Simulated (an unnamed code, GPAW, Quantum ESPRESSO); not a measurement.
# Angle-resolved view of monolayer ZrHBr, part 6 of 6

Wanted: the bands by layer, the work function or ionisation potential, and valence spectra of monolayer ZrHBr.

unnamed code, Quantum ESPRESSO 7.5 and GPAW 26.7.0; DFT, LDA, plane-wave PAW, default files, scalar-relativistic (the session's first sound run).

So far, work function, upper face (eV): 3.75 in steps 3, 4 and 6.

**9. The same cell in GPAW**

This step: DFT, LDA, PAW datasets of GPAW, plane waves, scalar-relativistic (GPAW 26.7.0).

GPAW, with its own PAW datasets and plane waves, is a further check on the main run's cell.

The input, run.py:

```python
import json
import numpy as np
from ase import Atoms
from ase.parallel import paropen
from gpaw import GPAW, PW, FermiDirac, Mixer, MixerDif, setup_paths

atoms = Atoms(['Br', 'Zr', 'H', 'H', 'Zr', 'Br'],
              cell=[[3.450975, -0.0, 0.0], [-1.725488, 2.988632, 0.0], [0.0, 0.0, 21.775043]],
              scaled_positions=[[0.666667, 0.333333, 0.647897], [0.333333, 0.666667, 0.564084], [0.666667, 0.333333, 0.527223], [0.333333, 0.666667, 0.472777], [0.666667, 0.333333, 0.435916], [0.333333, 0.666667, 0.352103]],
              pbc=(True, True, True))
params = dict(mode=PW(500),
              xc='LDA',
              kpts={'size': (12, 12, 1), 'gamma': True},
              occupations=FermiDirac(0.05),
              nbands=-8,
              maxiter=200,
              txt='gs.txt',
              mixer=Mixer(0.05, 8, 80))
atoms.calc = calc = GPAW(**params)
atoms.get_potential_energy()
ef = calc.get_fermi_level()
nk, ns = len(calc.get_ibz_k_points()), calc.get_number_of_spins()
out = dict(free=atoms.get_potential_energy(force_consistent=True), ef=ef, nel=calc.get_number_of_electrons(), cell=atoms.cell[:], frac=atoms.get_scaled_positions(wrap=False),
           eig=[[calc.get_eigenvalues(k, s) for k in range(nk)] for s in range(ns)], forces=atoms.get_forces(apply_constraint=False))
out['v'] = calc.get_electrostatic_potential().mean(axis=(0, 1))
out['site_potential'] = calc.get_atomic_electrostatic_potentials()
dos = calc.dos(shift_fermi_level=False)
e = ef + np.arange(-30, 12, 0.05)
out['e'], out['dos'] = e - ef, dos.raw_dos(e, width=0.15)
kpts = [[0.333333, 0.333333, 0.0], [0.316667, 0.316667, 0.0], [0.3, 0.3, 0.0], [0.283333, 0.283333, 0.0], ..., [0.35, 0.3, 0.0]]  # list cut here
bands = calc.fixed_density(kpts=kpts, symmetry='off', txt='bands.txt', convergence={'bands': -2})
out['band_e'] = [[bands.get_eigenvalues(k, s) for k in range(len(kpts))] for s in range(ns)]
bands.write('bands.gpw', mode='all')
with paropen('out.json', 'w') as f:
    json.dump(out, f, default=lambda a: a.tolist())
```

Launch:

```console
> OMP_NUM_THREADS=1 mpirun -n 8 gpaw python run.py > run.log
```

Numbers of over 12 decimals in the logs are rounded to 6 here.

Log:

```text
__  _  _
 | _ |_)|_||  |
 |__||  | ||/\| - 26.7.0

units:  Angstrom and eV
cores:  8
OpenMP: True

Versions:

Paths:

Git-hashes:

OMP_NUM_THREADS: 1

Environment variables:
  GPAW_CPUPY:          False
  GPAW_DEBUG:          False
  GPAW_MPI_BACKEND:    cgpaw
  GPAW_MPI_OPTIONS:    None
  GPAW_NO_C_EXTENSION: False
  GPAW_NO_GPU_MPI:     False
  GPAW_TRACE:          False
  GPAW_USE_GPUS:       False

Input parameters:
  mode=PW(ecut=500.0),
  kpts=MonkhorstPack(size=(12, 12, 1), gamma=True),
  maxiter=200,
  mixer=Pulay(name='pulay', nmaxold=8, beta=0.05, weight=80, sigma=0.015, g_ss=None),
  nbands=-8,
  occupations=Occupations(name='fermi-dirac', width=0.05, fixmagmom=False),
  xc=XC(name='LDA')

Diagonalizing LCAO Hamiltonian
Converting LCAO to pw mode

           Br

        Zr

        H  H

           Zr

        Br

Atoms  # Å, Bohr magnetons
|   | symbol |         x |        y |         z |    initial magnetic moments |
|---|--------|-----------|----------|-----------|-----------------------------|
| 0 |     Br |  1.725489 | 0.996210 | 14.107985 | ( 0.0000,  0.0000,  0.0000) |
| 1 |     Zr | -0.000002 | 1.992422 | 12.282953 | ( 0.0000,  0.0000,  0.0000) |
| 2 |      H |  1.725489 | 0.996210 | 11.480303 | ( 0.0000,  0.0000,  0.0000) |
| 3 |      H | -0.000002 | 1.992422 | 10.294740 | ( 0.0000,  0.0000,  0.0000) |
| 4 |     Zr |  1.725489 | 0.996210 |  9.492090 | ( 0.0000,  0.0000,  0.0000) |
| 5 |     Br | -0.000002 | 1.992422 |  7.667058 | ( 0.0000,  0.0000,  0.0000) |

Unit cell  # Å
| periodic |         x |         y |         z |   lengths |     angles |
|----------|-----------|-----------|-----------|-----------|------------|
|      yes |  3.450975 | -0.000000 |  0.000000 |  3.450975 |  90.000000 |
|      yes | -1.725488 |  2.988632 |  0.000000 |  3.450975 |  90.000000 |
|      yes |  0.000000 |  0.000000 | 21.775043 | 21.775043 | 120.000007 |

Number of symmetries: 2
Symmetry operations  # r_c * U_cc + t_c -> r_c
|   | kind |            matrix            |
|---|------|------------------------------|
| 0 |  E   |  1, 0, 0,  0, 1, 0,  0, 0, 1 |
| 1 |  i   | -1, 0, 0,  0,-1, 0,  0, 0,-1 |

BZ-sampling:
  Number of BZ points: 144
  Number of IBZ points: 74

  Monkhorst-Pack size: [12, 12, 1]
  Monkhorst-Pack shift: [0.041667, 0.041667, 0.0]

K-points  # in reciprocal-cell coordinates
|     |                                coordinates |     weight |
|-----|--------------------------------------------|------------|
|   0 | ( -0.00000000,  -0.00000000,   0.00000000) | 0.00694444 |
|   1 | ( -0.00000000,   0.08333333,   0.00000000) | 0.01388889 |
|   2 | ( -0.00000000,   0.16666667,   0.00000000) | 0.01388889 |
|   3 | ( -0.00000000,   0.25000000,   0.00000000) | 0.01388889 |
|   4 | ( -0.00000000,   0.33333333,   0.00000000) | 0.01388889 |
|   5 | ( -0.00000000,   0.41666667,   0.00000000) | 0.01388889 |
|   6 | ( -0.00000000,   0.50000000,   0.00000000) | 0.00694444 |
|   7 | (  0.08333333,  -0.41666667,   0.00000000) | 0.01388889 |
|   8 | (  0.08333333,  -0.33333333,   0.00000000) | 0.01388889 |
|   9 | (  0.08333333,  -0.25000000,   0.00000000) | 0.01388889 |
| ... |                                            |            |
|  73 | (  0.50000000,   0.50000000,   0.00000000) | 0.00694444 |

Plane wave coefficients: 5721
Cutoff: 500.0 eV

Spin-components: 1 (collinear spins)
Bands:           28
Projectors:      28
Spin-degeneracy: 2
Datatype:        complex128

  Storage: CPU
  Wave functions: 188_800_640 bytes (23_600_080 per core)
  Projectors: 195_543_520 bytes (24_442_940 per core)

Parallelization:
  kpt:    8
  domain: 1
  band:   1

Density:
  Valence electrons: 40.0
  Components: 1
  Grid points: [ 18  18 120]
  Charge: 0.0  # |e|

Potential:
  Grid points: [ 18  18 120]

species:
  Br:
    name:    Bromine
    Z:       35.0
    valence: 7
    core:    28
    charge:  0.0  # [|e|]
    file:    Br.LDA.gz
    compensation charges:
      type: gauss
      rc: 0.35  # [Å]
      lmax: 2
    cutoffs:
      filter: 1.98  # [Å]
      core: 2.38  # [Å]
    projectors
    | kind |    occ | energy [eV] | rcut [Å] |
    |------|--------|-------------|----------|
    |   4s |  2.000 |     -20.306 |    1.111 |
    |   4p |  5.000 |      -8.003 |    1.111 |
    |    s |        |       6.906 |    1.111 |
    |    p |        |      19.208 |    1.111 |
    |    d |        |       0.000 |    1.111 |

    Using partial waves for Br as LCAO basis

  Zr:
    name:    Zirconium
    Z:       40.0
    valence: 12
    core:    28
    charge:  0.0  # [|e|]
    file:    Zr.LDA.gz
    compensation charges:
      type: gauss
      rc: 0.40  # [Å]
      lmax: 2
    cutoffs:
      filter: 2.39  # [Å]
      core: 1.59  # [Å]
    projectors
    | kind |    occ | energy [eV] | rcut [Å] |
    |------|--------|-------------|----------|
    |   4s |  2.000 |     -54.491 |    1.323 |
    |   5s |  2.000 |      -4.587 |    1.323 |
    |   4p |  6.000 |     -32.510 |    1.334 |
    |   5p |  0.000 |      -1.548 |    1.334 |
    |   4d |  2.000 |      -3.736 |    1.244 |
    |    d |        |      23.475 |    1.244 |

    Using partial waves for Zr as LCAO basis

  H:
    name:    Hydrogen
    Z:       1.0
    valence: 1
    core:    0
    charge:  0.0  # [|e|]
    file:    H.LDA.gz
    compensation charges:
      type: gauss
      rc: 0.15  # [Å]
      lmax: 2
    cutoffs:
      filter: 0.85  # [Å]
      core: 0.53  # [Å]
    projectors
    | kind |    occ | energy [eV] | rcut [Å] |
    |------|--------|-------------|----------|
    |   1s |  1.000 |      -6.353 |    0.476 |
    |    s |        |      20.858 |    0.476 |
    |    p |        |       0.000 |    0.476 |

    Using partial waves for H as LCAO basis

Reference energy: -337222.472084  # eV

eigensolver:
  PPCG
  Converge bands: occupied
  niter=2

density mixing:
  Pulay-Mixer
  Linear mixing parameters: 0.05
  Old densities: 8
  Fourier metric: weight=80, sigma=0.015

occupation numbers:
  Fermi-Dirac:
    width: 0.0500  # eV

poisson solver:
  ecut: 4000.0  # eV

xc functional:
  name: None

convergence criteria:
- Maximum [total energy] change in last 3 cyles: 0.0005 eV / valence electron
- Maximum integral of absolute [dens]ity change: 0.0001 electrons / valence electron
- Maximum integral of absolute [eigenst]ate change: 4e-08 eV^2 / valence electron
maximum number of iterations: 200

SCF iterations
|iter     |      energy | eigst |  dens |
|---------|-------------|-------|-------|
|iter:   1|  -35.232752 | +0.17 |       |
|iter:   2|  -34.437118 | -1.30 | -1.17 |
|iter:   3|  -33.552959 | -1.24 | -1.24 |
|iter:   4|  -33.305308 | -1.48 | -1.39 |
|iter:   5|  -33.195966 | -1.71 | -1.56 |
|iter:   6|  -33.201739 | -2.46 | -1.87 |
|iter:   7|  -33.187124c| -2.50 | -1.97 |
|iter:   8|  -33.186561c| -3.40 | -2.39 |
|iter:   9|  -33.186491c| -4.05 | -2.61 |
|iter:  10|  -33.186423c| -4.76 | -2.95 |
|iter:  11|  -33.186352c| -4.74 | -3.36 |
|iter:  12|  -33.186353c| -6.58 | -3.75 |
|iter:  13|  -33.186351c| -6.88 | -4.14c|
|iter:  14|  -33.186351c| -7.84c| -4.51c|

Converged in 14 steps
Energy contributions relative to reference atoms: (reference = -337222.472084)

Energy contributions:
  Kinetic:          25.467439
  Coulomb:         -26.844420
  Zero:              0.604078
  External:          0.000000
  Xc:              -32.404846
  Entropy:          -0.017206
  Spinorbit:         0.000000
  ----------------------------
  Free energy:     -33.194954
  Extrapolated:    -33.186351

dipole moment: (-0.000002, -0.000004, -0.000028)  # |e|*Ang

Fermi level: 1.307
Eigenvalues  # (at kpt = [-0.000, -0.000, 0.000])
| band index |      eig [eV] | occ [0-2] |
|------------|---------------|-----------|
|          0 |       -48.133 |     2.000 |
|        ... |               |           |
|         13 |        -2.758 |     2.000 |
|         14 |        -2.340 |     2.000 |
|         15 |        -2.340 |     2.000 |
|         16 |        -2.290 |     2.000 |
|         17 |        -2.290 |     2.000 |
|         18 |         0.534 |     2.000 |
|         19 |         1.296 |     1.102 |
|         20 |         1.296 |     1.102 |
|         21 |         1.810 |     0.000 |
|         22 |         1.810 |     0.000 |
|         23 |         3.423 |     0.000 |
|         24 |         3.423 |     0.000 |
|         25 |         3.537 |     0.000 |
|         26 |         3.538 |     0.000 |
|         27 |         3.897 |     0.000 |

No gap
No difference between direct/indirect transitions

Forces  # eV/Ang
|        x |        y |        z |
|----------|----------|----------|
| -0.00001 |  0.00001 |  0.09796 |  # Br   0
|  0.00002 | -0.00001 |  0.05745 |  # Zr   1
| -0.00001 |  0.00000 | -0.00195 |  # H    2
|  0.00001 | -0.00000 |  0.00195 |  # H    3
| -0.00002 |  0.00001 | -0.05745 |  # Zr   4
|  0.00001 | -0.00001 | -0.09796 |  # Br   5

```

Numbers from this step:

- free energy: -33.19 eV
- Fermi energy: 1.307 eV
- work function, upper face: 3.748 eV
- work function, lower face: 3.748 eV
- DOS at the Fermi level: 2.048 states/eV/cell

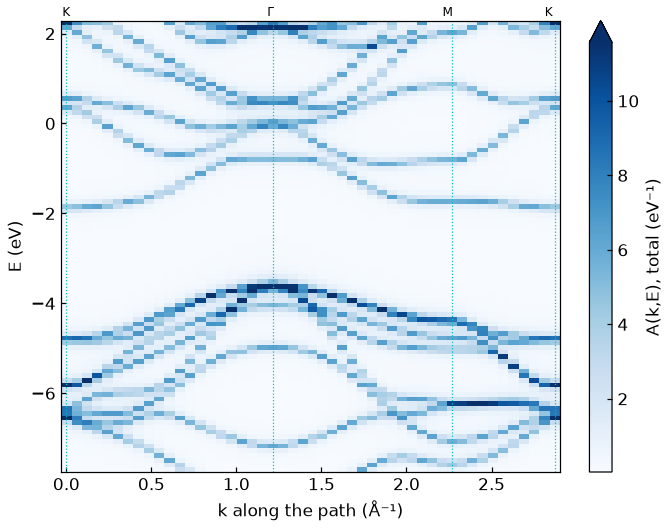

A(k,E), total over k along the path and E. Zero: Fermi level.

Peaks of A(k,E) at the labelled points: for each region the eleven nearest the zero at most, each over 6 % of that point's highest, and the highest may be left out; weight and spread sum the levels within three half widths or 0.3 eV, so near peaks share levels. Peaks of the spectral function, the first 40 of 72 rows:

```csv
point,weight on,E (eV),A (1/eV),weight near the peak,rms spread of levels (eV)
K,total,-6.54,13.68,4,0.084
K,total,-6.4,11.23,4,0.084
K,total,-5.8,12.44,2,0
K,total,-4.8,12.61,2,0
K,total,-1.88,6.348,1,0
K,total,0.34,6.68,2,0.114
K,total,0.56,6.624,2,0.114
K,total,2.2,16.7,3,0.021
K,top,-6.54,4.245,1.56,0.082
K,top,-6.38,5.226,1.56,0.082
K,top,-5.8,5.433,0.874,0
K,top,-4.8,4.404,0.698,0
K,top,-1.88,0.869,0.136,0
K,top,0.34,2.47,0.734,0.114
K,top,0.56,2.409,0.734,0.114
K,top,2.2,5.743,1.03,0.02
K,middle,-6.54,5.189,0.879,0.035
K,middle,-5.8,1.576,0.251,0
K,middle,-4.8,3.801,0.604,0
K,middle,-1.88,4.611,0.728,0
K,middle,0.34,1.74,0.532,0.114
K,middle,0.56,1.807,0.532,0.114
K,middle,2.2,5.21,0.94,0.021
Γ,total,-7.16,6.251,1,0
Γ,total,-4.98,6.391,1,0
Γ,total,-4.06,6.672,1,0
Γ,total,-3.62,20.38,4,0.025
Γ,total,-0.78,6.306,1,0
Γ,total,-0.02,12.43,2,0
Γ,total,0.5,12.84,2,0
Γ,total,2.12,13.76,3,0.054
Γ,total,2.22,8.501,3,0.054
Γ,top,-7.16,2.265,0.362,0
Γ,top,-4.98,2.374,0.371,0
Γ,top,-4.06,2.123,0.309,0
Γ,top,-3.62,9.879,1.942,0.025
Γ,top,-0.78,2.196,0.349,0
Γ,top,-0.02,3.529,0.566,0
Γ,top,0.5,4.364,0.681,0
Γ,top,2.12,4.538,0.978,0.054
```

The planar mean, electrostatic potential oscillates, so the rows of the table below give means over windows of 2 Å about each position, cut where the curve ends. Its maxima inside the range that stand out by 2 % of the span (Å: eV): 8.5: -4.46, 10.9: 0.217, 13.2: -4.46. Its minima: 7.7: -16.9, 9.5: -19.6, 12.2: -19.6, 14.1: -16.9.

From the Fermi level. Planar mean, electrostatic potential against z; means over each step:

```csv
z (Å),"planar mean, electrostatic potential (eV)"
0,3.75
2,3.75
4,3.75
6,2.74
8,-9.43
10,-9.79
12,-10.8
14,-8.56
16,3.25
18,3.75
20,3.75
```

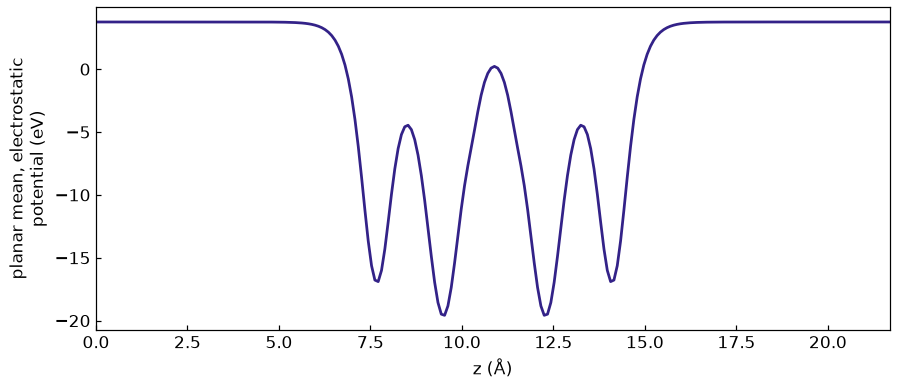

Planar mean, electrostatic potential against z.

The DOS has structure finer than the step of the table below, so its rows give means over 1 eV, whole bins alone (the curve runs from -18.9 to 1.85 eV). Peaks (eV: height): -16.9: 7.47, -6.5: 5.89, -4.8: 7.17, -1.8: 4.14, -0.8: 4.05, 0.5: 4.30.

DOS against E, zero at the Fermi level; means over each step:

```csv
E (eV),DOS (states/eV/cell)
-18,0.123
-17,3.85
-16,0.0267
-15,0
-14,0
-13,0
-12,0
-11,0
-10,0
-9,0.0141
-8,0.795
-7,3.07
-6,3.72
-5,4.91
-4,3.46
-3,0.0268
-2,1.34
-1,1.92
0,2.15
1,2.27
```

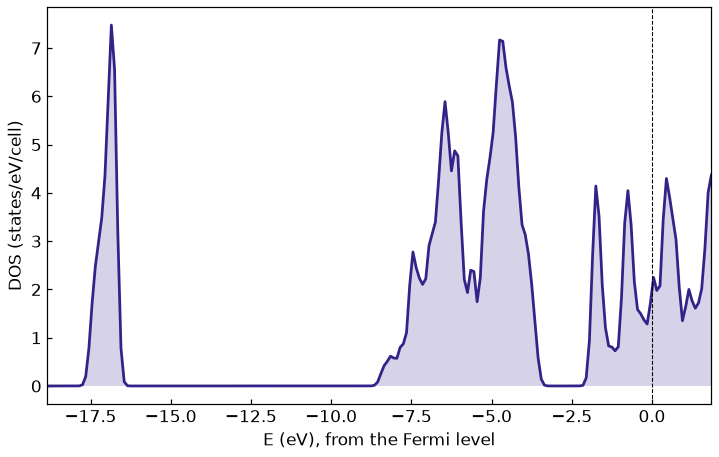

DOS against E.

**10. Cross-check between programs**

Same cell, functional and SCF mesh; potentials, basis and cutoffs are each program's own. Levels count from each run's own zero.

```csv
quantity,unnamed code,QE,GPAW
"work function, upper face (eV)",3.75,3.75,3.75
level at K (eV),-1.88,-1.88,-1.88
level at K (eV),0.34,0.33,0.34
level at K (eV),0.57,0.57,0.57
level at K (eV),2.20,2.20,2.19
level at Γ (eV),-0.77,-0.77,-0.77
level at Γ (eV),-0.01,-0.01,-0.01
level at Γ (eV),0.51,0.50,0.50
level at Γ (eV),2.12,2.12,2.12
level at M (eV),-1.72,-1.73,-1.72
level at M (eV),-0.82,-0.82,-0.82
level at M (eV),0.85,0.85,0.85
level at M (eV),2.02,2.02,2.02
```

**11. Results**

```yaml
work_function: 3.75 eV
```

The Fermi level of monolayer ZrHBr lies 3.75 eV below the vacuum. At 21.2 eV the valence spectrum has its highest listed peaks within 10.8 eV at 0.8 eV (Zr 4d), 1.7 eV (Zr 4d), 4.7 eV (Br 4p) and 6.4 eV (Br 4p). At 1486.7 eV the valence spectrum has its highest listed peaks within 13 eV at 0.8 eV (Zr 4d), 1.7 eV (Zr 4d), 4.6 eV (Br 4p) and 6.4 eV (Br 4p), and the deeper Zr 4p line at 27.6 eV is higher still (without the spin–orbit splitting that a measurement shows). The shell named is the one with most of the intensity, cross sections included, not always the one with most states there. In the main run, from 1486.7 eV towards hard X-rays the Br 4s share grows by 12 points, as its cross section falls more slowly with photon energy than those of the shells it gains on. The plane-wave programs agree on the work function, upper face to 0.01 eV. Over the 12 levels in this table, those of QE differ from the unnamed code's by 0.002 eV on average and 0.005 eV at most, matching each to the nearest level within 0.3 eV. Over the 12 levels in this table, those of GPAW differ from the unnamed code's by 0.003 eV on average and 0.005 eV at most, matching each to the nearest level within 0.3 eV. The structure comes from a computed Materials Project entry, not from a measurement. The in-plane lattice is the parent's, not this functional's own. Small or evenly spaced maxima in the DOS and spectra can be ripples of the k-mesh.

[Logs are printed without paths, hosts, clocks, repeated set-up lines and the standing remarks that a program may print on its own settings, such as how far it seeks lower states.]

[Hosts, paths, dates, database ids (printed as entryN), source tags and the programs' standing remarks are cut or masked in the printed files.]

[Maps of the electrostatic potential energy from the unnamed code leave out the sawtooth potential of an applied field or a dipole correction, so their vacuum need not be flat; work functions include it.]
